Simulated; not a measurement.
# Charge state −2 of Pt_Si in Si3N4 (P6_3/m), part 2 of 2

Aim: the structure, spin and electronic states of Pt_Si in Si3N4 (P6_3/m) with charge −2. The model is a cell of 126 host atoms with 1 Si taken out and 1 Pt put in.

Plane-wave PAW DFT, PBEsol; relaxation and single points of a defect supercell at fixed charge in a uniform background.

So far: Starting point; Relaxation, PBEsol.

### 2. Relaxation, PBEsol (continued)

Level of this step: plane-wave PAW DFT, PBEsol; relaxation of all atoms of a defect supercell at fixed charge in a uniform background; PAW set soft_1.

Step by step:

```csv
step,energy less that of the first step (eV),largest force component (eV/Å)
1,0.0000,14.5684
2,-8.5660,5.5429
3,-11.5399,1.1874
4,-11.3672,1.6497
5,-11.7707,0.6305
6,-11.8104,0.1406
7,-11.8269,0.1737
8,-11.8770,0.3279
9,-11.9057,0.3209
10,-11.9332,0.5947
11,-11.9378,0.4955
12,-11.8535,0.8767
13,-11.9407,0.3806
14,-11.9610,0.0773
15,-11.9626,0.0297
16,-11.9629,0.0066
```

Relaxation steps 4, 12 were tried and not accepted.

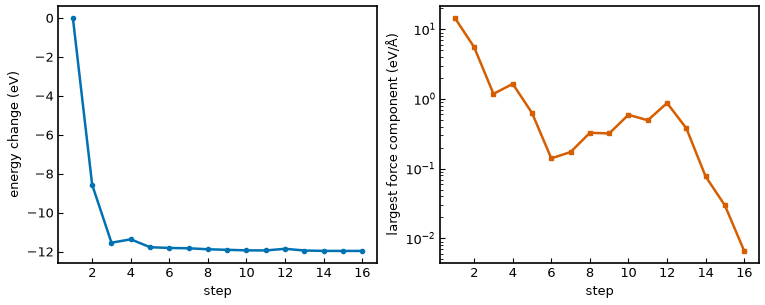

Energy and largest force along the relaxation.

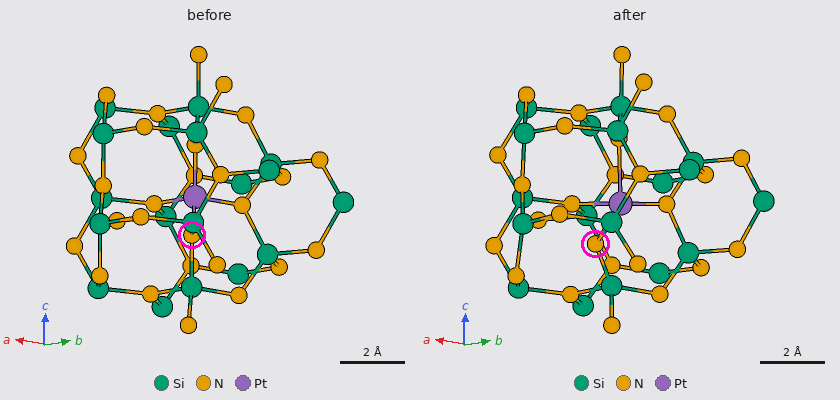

Before and after: the atoms that start within 5 Å of the centre. N71, which moves most, is ringed if it is among them.

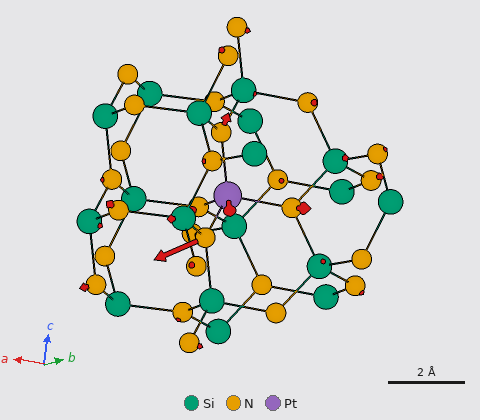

Displacements in the relaxation from the typed sites near the centre, exaggerated, the mean shift taken out; the longest in the cell stands for 0.71 Å.

The atoms that moved most (Å, from the sites as typed, ahead of the random displacement, the mean shift of all atoms taken out):

```csv
atom,dx,dy,dz,length
N71,0.502,0.309,-0.392,0.708
Pt44,-0.177,0.203,-0.287,0.394
N67,-0.087,-0.252,0.070,0.275
N113,-0.088,0.074,0.170,0.205
N41,0.140,0.006,-0.036,0.145
N66,0.053,0.131,0.032,0.145
Si47,0.069,0.107,-0.040,0.134
N62,0.095,-0.066,-0.014,0.116
```

The largest force component ends at 0.0066 eV/Å, within the tolerance of 0.02 eV/Å. The energy fell by 11.96 eV, counted from the randomly displaced start.

Neighbours of Pt44 at the end:

```csv
atom,distance (Å)
N71,1.994
N67,2.014
N113,2.082
N62,2.131
Si2,2.623
Si47,2.856
Si49,2.925
Si89,3.043
```

### 3. Single point on the relaxed structure

Defect states can disperse in a cell of this size, so the energy is taken again at a 2×2×2 shifted mesh, on the relaxed structure. This run also reports how far each state near the gap is spread, and the spin density at the nuclei.

The sampling is now a 2×2×2 shifted mesh.

Contents of qm2_M2.point/input.yaml:

```yaml
crystal:
  checkpoint: "../qm2_M2.relax.run"
  host: checkpoint
total_charge: -2
basis:
  ecutwfc: 420
  xc_grid: 2
hamiltonian:
  xc: pbesol
  pseudopotentials: { kind: paw, paw: { folder: soft_1 }, xc_functional: pbe }
kpoints:
  mp_grid: { grid: [2, 2, 2], shift: [0.5, 0.5, 0.5] }
magnetization:
  spin_polarized: true
  initial_magnetization: 2
  spin_locking: { lock_magnetization: hard }
scf:
  occupations: { method: fermi_dirac, width: 0.01 }
  max_iter: 80
output:
  forces: true
  eigenvalues: true
  charged_corrections:
    epsilon: [4.29, 4.29, 4.37]
    static_epsilon: [8.29, 8.29, 8.25]
    defect_position: [0.352834, 0.473222, 0.583333]
  eigenstates: { localisation: true }
  populations: true
  efg: {}
checkpoint:
  read: "../qm2_M2.relax.run"
  write: "../qm2_M2.point.run"
  compress: false
  write_wavefunctions: false
  write_every: 100000
```

On the command line:

```sh
$ dft run input.yaml --threads 4 --pin off --max-ram 15073MiB --backend cpu --events-out ev --progress --plain --runs-dir out
```

Numbers of over 12 decimals in the logs are rounded to 6 here.

The log of the run:

```text
[...]
crystal.checkpoint: the structure is that of <dir>, a `relax` run, at its step 16: its result, under pbesol at a charge of -2 e; 126 atoms read, 0 with a starting moment; crystal.structure_sha256 for this input is
Pt: output.efg is read without spin–orbit coupling, which moves field gradients at and beside such atoms by some per cent and up to a factor of two; PAW files take it under magnetization.noncollinear and magnetization.spin_orbit
[...]
Crystal: 126 atoms, lattice volume = 1318.628 Å³
Basis set: ecut = 420 eV, 25805 PW (Γ), exchange–correlation on 180×180×120 points (8 copies of the dense FFT grid, shifted against one another)
Bands: 423, of which v1, the nominal top of the filled ones, is band 296 counted from 1 (295 counted from 0)
Symmetry: 1 space group operations
[...]
k-points: 4 of 8 (time reversal used)
[...]
Stability of the state it starts from, as read at its close in the collinear treatment: not read negative (Ritz values of 1 − χ₀K, real part plus size of imaginary part, from 1.1 to 1.5, by its mixing steps under no symmetry); [...]
Starting moments: Σ|m| = 2 μB on 126 of 126 sites; this step starts from the density that it was given
[...]
iter 1 solved again at ethr=1.78e-7 eV; its pass at ethr=3.10e-3 eV (dr2=1.05e-3 eV) is discarded
[...]
SCF iter   5: F=-72699.844466 eV  HF=-72699.844466 eV  |F-HF|=4.00e-9  |Δ(HF+E_count)|=   2.00e-8  Δρ=5.08e-7 (↑4.55e-7 ↓5.08e-7)  dr2=1.56e-8  dr2_m=2.27e-10  M=2.000 μB ∫|m|=2.058 μB  ethr=8.58e-12  ⟨swp⟩=4.0  Hψ=8152  notcnv=0
SCF 1 converged in 5 iterations: F = -72699.844466 eV  dr2 = 1.56e-8
[...]
SCF converged after 5 iterations
Magnetization: 2.0000 μB (297.0000 up, 295.0000 down)
Absolute magnetization: 2.0594 μB (∫|ρ↑−ρ↓|, with the PAW one-centre terms)
[...]
Per-site moments (μB) at R_I (Å): [(0.000103205, 0.712258), (0.00430789, 0.701403), (2.5504995717402558e-5, 0.712124), [... 123 left out ...]
Free energy (F): -72699.844466 eV
[...]
Internal energy: -72699.844466 eV  (E = F + TS)
E sigma→0 (E₀):  -72699.844466 eV
Fermi energy:    10.089808 (↑ 11.362109, ↓ 9.865725) eV
[...]
--- Forces (eV/Å), atoms counted from 1 ---
  atom   1  Si     0.00051490    -0.00057063     0.00118343
  atom   2  Si     0.00252479     0.00412161     0.00140208
  [... 41 atoms left out ...]
  atom  44  Pt     0.00572587    -0.00133897    -0.00427378
  [... 4 atoms left out ...]
  atom  49  Si     0.00243427    -0.00154804    -0.00111761
  [... 2 atoms left out ...]
  atom  52  Si     0.00019827     0.00196986    -0.00091723
  [... 3 atoms left out ...]
  atom  56  Si     0.00149139    -0.00079631     0.00079310
  [... 5 atoms left out ...]
  atom  62  N     -0.00729428     0.00245857    -0.00148216
  [... 4 atoms left out ...]
  atom  67  N     -0.00522007    -0.00430671    -0.00254085
  [... 3 atoms left out ...]
  atom  71  N      0.00197535    -0.00788969    -0.00123358
  [... 14 atoms left out ...]
  atom  86  Si     0.00053045     0.00093973     0.00329486
  [... 26 atoms left out ...]
  atom 113  N      0.00474295    -0.00001481     0.00153578
  [... 13 atoms left out ...]
  max |Σ_I F_I| component: 3.08e-5 eV/Å
--- PAW observables at the nuclei: V_zz in 10²¹ V/m², potentials from the cell's mean, atoms counted from 1 ---
  [... 2 lines on atoms farther from the defect left out ...]
  atom   2  Si V_zz =    -1.994164   η = 0.9677   by run symmetry: allowed
            electrostatic potential = -1360.478924 V   contact ρ = 12820.206288 e/Å³   contact ρ_s (e/Å³): all electrons -0.022953, valence -0.015022
  [... 82 lines on atoms farther from the defect left out ...]
  atom  44  Pt V_zz =   -31.711487   η = 0.6801   by run symmetry: allowed
[...]
atom  49  Si V_zz =    -3.145385   η = 0.3891   by run symmetry: allowed
[...]
atom  52  Si V_zz =    -3.360247   η = 0.7551   by run symmetry: allowed
[...]
atom  56  Si V_zz =    -3.160339   η = 0.3020   by run symmetry: allowed
[...]
atom  62  N  V_zz =    -5.315701   η = 0.3916   by run symmetry: allowed
[...]
atom  67  N  V_zz =    -3.833226   η = 0.3686   by run symmetry: allowed
[...]
atom  71  N  V_zz =    +2.442729   η = 0.9558   by run symmetry: allowed
[...]
atom  86  Si V_zz =    -2.700288   η = 0.4654   by run symmetry: allowed
[...]
atom 113  N  V_zz =    -4.205504   η = 0.4275   by run symmetry: allowed
[...]
F Makov-Payne    = n/a  (the rows are of the electrons' constant alone; dft place-levels tells what screens the charge)
[...]
--- Band table (eV; the first three rows and the last of 8) ---
[...]
[... further k-points left out ...]
--- Löwdin populations: 126 sites ---
  site symbol       q [e]    m [muB]
     0     Si      2.6531     0.0002
     1     Si      2.7701     0.0201
  [... 41 atoms left out ...]
    43     Pt     17.1364     0.9055
  [... 4 atoms left out ...]
    48     Si      2.6947     0.0206
  [... 2 atoms left out ...]
    51     Si      2.6758     0.0012
  [... 3 atoms left out ...]
    55     Si      2.6781     0.0077
  [... 5 atoms left out ...]
    61      N      5.9007     0.2680
  [... 4 atoms left out ...]
    66      N      5.8993     0.1495
  [... 3 atoms left out ...]
    70      N      5.8862     0.1228
  [... 14 atoms left out ...]
    85     Si      2.6668    -0.0002
  [... 26 atoms left out ...]
   112      N      5.9202     0.1862
  [... 13 atoms left out ...]
  spilling = 0.014082 (of n_electrons = 592.000000)
```

The job ended after 8 min (4 threads of Arm Neoverse V1, shared host; peak memory 10 GiB; 32 min of CPU time).

Under PBEsol at a 2×2×2 shifted mesh the largest force component on this structure is 0.01 eV/Å.

States next to the filling edge at the first k-point, on the run's own zero (eigenstates.tsv). The participation number counts the atoms that a state is spread over, of 126; bands count from 0.

```csv
spin,band,energy (eV),occupation,participation,largest share on,share
down,289,7.925,1.00,46.0,N20,0.06
down,290,8.040,1.00,36.3,N24,0.08
down,291,8.209,1.00,13.0,N62,0.21
down,292,8.878,1.00,4.1,Pt44,0.44
down,293,9.227,1.00,4.5,Pt44,0.42
down,294,9.513,1.00,4.6,Pt44,0.43
down,295,10.223,0.00,4.5,Pt44,0.43
down,296,10.706,0.00,3.9,Pt44,0.47
down,297,12.783,0.00,91.5,Si3,0.02
down,298,12.849,0.00,101.4,Si53,0.02
down,299,12.892,0.00,90.3,Si13,0.03
up,291,8.113,1.00,19.2,N62,0.14
up,292,8.630,1.00,5.1,Pt44,0.38
up,293,8.993,1.00,5.1,Pt44,0.38
up,294,9.245,1.00,5.1,Pt44,0.40
up,295,9.596,1.00,4.9,Pt44,0.41
up,296,9.960,1.00,4.6,Pt44,0.43
up,297,12.779,0.00,92.2,Si3,0.02
up,298,12.841,0.00,102.9,Si53,0.02
up,299,12.886,0.00,90.3,Si13,0.03
up,300,12.998,0.00,68.8,Si51,0.04
up,301,13.059,0.00,71.7,Si3,0.03
```

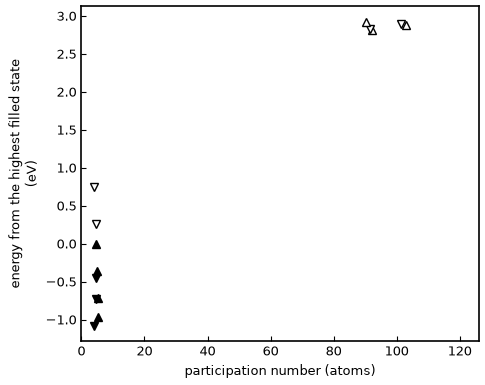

States next to the filling edge at the first k-point: energy against spread. Filled marks are occupied, open marks empty; triangles up and down are the spins.

Under PBEsol at the first k-point of a 2×2×2 shifted mesh, the highest filled state is spin up, spread over 5 of 126 atoms, and the lowest empty one, 0.26 eV above it, is spin down, spread over 5 of 126 atoms.

Löwdin populations of the atoms near the centre, and their excess over far atoms of the same element, which can also hold differences between inequivalent host sites (the log counts sites from 0):

```csv
atom,distance from the centre (Å),electrons,excess
Pt44,0.40,17.136,-
N62,1.85,5.901,-0.012
N113,1.92,5.920,0.008
N67,1.97,5.899,-0.013
N71,2.29,5.886,-0.026
Si86,2.90,2.667,0.013
Si2,2.90,2.770,0.117
Si52,2.99,2.676,0.022
```

The largest moments in the atoms' spheres: Pt44 0.62, N62 0.15, N113 0.10, N71 0.09, N67 0.08, N77 0.02 μB.

Contact couplings A = (2/3) μ0 ge μB gN μN ρs / (2S h), for each element's most abundant magnetic isotope:

```csv
atom,isotope,distance from the centre (Å),contact spin density (e/Å³),A (MHz)
Pt44,195Pt,0.40,7.31,528.0
N62,14N,1.85,1.24,29.8
N113,14N,1.92,0.533,12.8
Si7,29Si,5.12,0.122,-8.1
N67,14N,1.97,0.256,6.1
N25,14N,3.39,0.218,5.2
N77,14N,3.34,0.183,4.4
Si51,29Si,5.60,0.0598,-3.9
N76,14N,4.47,0.130,3.1
Si91,29Si,3.15,-0.0429,2.8
```

From the caveats of place-levels on the PBEsol run of this state at a 2×2×2 shifted mesh, each cut to its opening words:

- charge −2 (2 μB): it parts from the run that its charge is read beside by 2 carriers, of which the mean alone is read, by its potential at epsilon [4.29, 4.29, 4.37], taken for [...]
- charge −2 (2 μB): the far atoms show a dipole or second moment of the defect's charge, for which the correction takes or leaves out 0.053 eV: further moments aren't read, and [...]
- charge −2 (2 μB): flagged: stability check not made

### 4. Results

| Quantity | Value |
| --- | --- |
| charge | −2 |
| total moment | 2.00 μB, locked in the input |
| energy over the lowest state of this charge, uncorrected | 0.33 eV |
| energy gained in the first finished relaxation of this state as set up | 11.96 eV, from the randomly displaced start |
| largest displacement from the ideal sites | 0.71 Å |
| neighbours of Pt44 | N 1.99, N 2.01, N 2.08, N 2.13, Si 2.62, Si 2.86 Å |
| correction by place-levels, image charge and alignment (PBEsol) | 0.41 eV |
| move of Pt44 off its site | 0.39 Å |
| highest filled state at the first k-point | spin up, spread over 5 of 126 atoms |
| lowest empty state at the first k-point | 0.26 eV above it, spin down, spread over 5 of 126 atoms |
| largest contact hyperfine coupling | 528 MHz (195Pt, Pt44) |

**Reading.** At charge −2 the cell relaxes by 11.96 eV from its start (a figure that depends in part on that start) in its first finished relaxation; after the last one (PBEsol) atoms stand up to 0.71 Å from the ideal sites; at the first k-point the highest filled state is spread over 5 of 126 atoms and the lowest empty one lies 0.26 eV above it. place-levels (PBEsol) holds charge −2 at 0 μB (lowest) and 2 μB (0.33 eV over the lowest), and puts (−1/−2) at 2.33 eV above the valence top, with a gap of 4.19 eV. Another run of this charge, with another spin or start, lies 0.33 eV lower under PBEsol at a 2×2×2 shifted mesh, so this is not the ground state. The energy fell by 11.963 eV from the randomly displaced start; against the sites as typed, N71 ends farthest off, by 0.71 Å, once the mean shift is taken out. Limits: the images are only 8.7 Å apart; PBEsol makes the gap too small and tends to spread out bound carriers; spin–orbit coupling, which can matter with heavy atoms, is left out.

[Logs are printed without paths, hosts, clocks, repeated set-up lines and the standing remarks that a program may print on its own settings, such as how far it seeks lower states.]

[Hosts, paths, dates, database ids (printed as entryN), source tags and the programs' standing remarks are cut or masked in the printed files.]

[A defect's name tells the site on which it was built; relaxed atoms can leave that site.]

[For some hosts the program warned that the k-mesh of the response run may be too coarse for force constants and the static dielectric constant; such warnings are not shown here.]
